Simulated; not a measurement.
# Band structure of ZrSe₂

A single layer of ZrSe₂ with a hexagonal cell, 3.2 Å from its lowest to its highest nuclei; a = 3.801 Å in the plane. These bands were calculated with the PBE functional (a plane-wave cutoff of 420 eV and 8 × 8 × 1 k-points). Zero is the top of the valence band.

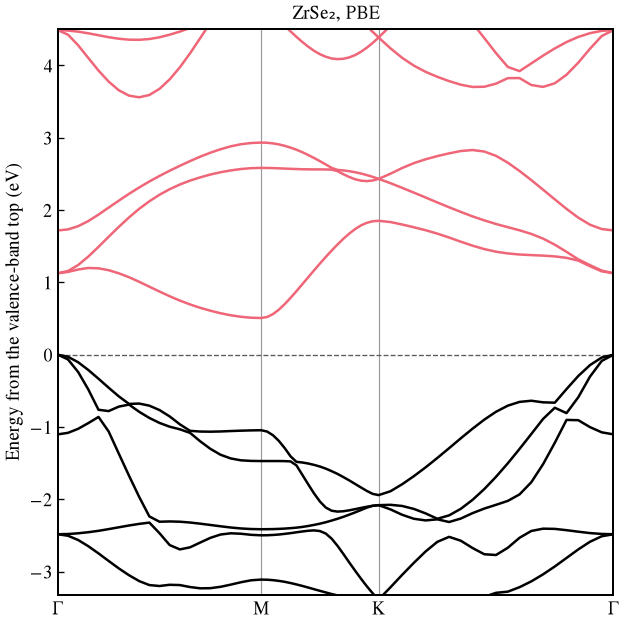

Along this path the valence-band top lies at Γ and the conduction-band bottom at M. The gap between them is 0.51 eV and indirect; the smallest vertical gap is 1.13 eV, at Γ. Gaps from PBE tend to fall short of measured ones, often by a third or more. Spin–orbit coupling isn't included.

| point | highest filled (eV) | lowest empty (eV) | difference (eV) |
| --- | --- | --- | --- |
| Γ | 0.00 | 1.13 | 1.13 |
| M | −1.04 | 0.51 | 1.55 |
| K | −1.94 | 1.85 | 3.79 |

The run (SCF and bands, PBE, ZrSe2, 3 atoms, k-mesh 8×8×1, cutoff 420 eV) took 2.2 s on 4 threads of AMD EPYC 9R45 (Zen 5), shared host.
